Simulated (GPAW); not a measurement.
# CaS with and without local fields

Oldhamite (CaS), space group Fm3̄m (No. 225); a = 5.686 Å. GPAW computed the response with LDA, with local fields in the random-phase approximation (RPA), on a mesh of 16 × 16 × 16 k-points, with Lorentzian lines of 0.20 eV full width, widened afterwards by a Gaussian of 0.29 eV to dampen the ripples of the k-mesh.

The dashed curve comes from the same bands and matrix elements, but takes the inner field as uniform.

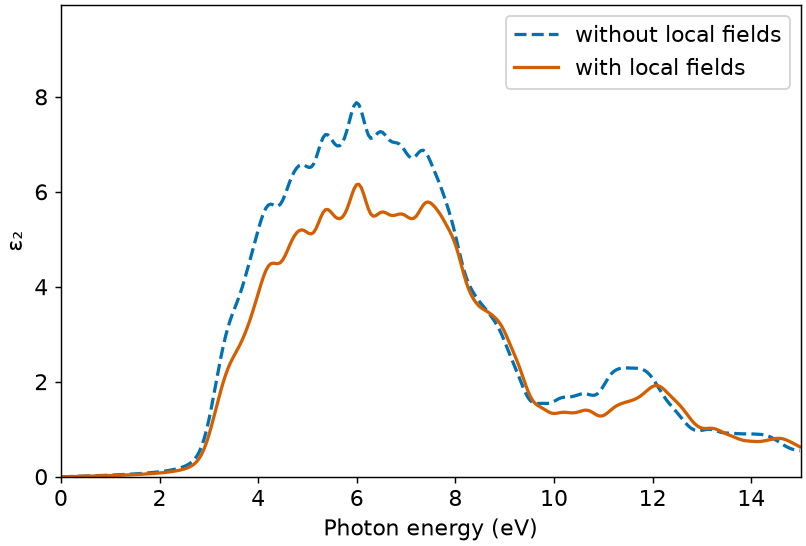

Local fields take the electrons' dielectric constant ε∞ from 5.70 to 4.87, a change of −14.7 %. Over the range shown they shrink the area under ε₂ by 17 %. The tallest peak of ε₂ stays near 6.0 eV while its height goes from 7.88 to 6.16.

Weak waves in the curves can still stem from the k-mesh. Excitons are missing, so measured absorption is stronger near its onset. The smallest gap of all, 2.16 eV on the mesh, is indirect; the weak absorption that sets in there needs phonons and is missing here. LDA as a rule gives too small gaps, so direct absorption probably starts at a higher energy in the real crystal.

Measured cost of this study's runs, whether or not they are used above (GPAW, LDA, CaS, 2 atoms, cutoff 450 eV), all on 1 thread of AMD EPYC 9R45 (Zen 5), shared host:

| run | k-mesh | local-field cutoff | wall time |
| --- | --- | --- | --- |
| SCF | 7×7×7 | – | 2 s |
| states at fixed density | 16×16×16 | – | 27 s |
| dielectric function | 16×16×16 | 60 eV | 5.6 s |

Each time is that of one step. Some steps read the files of earlier runs, which need not all be listed here.
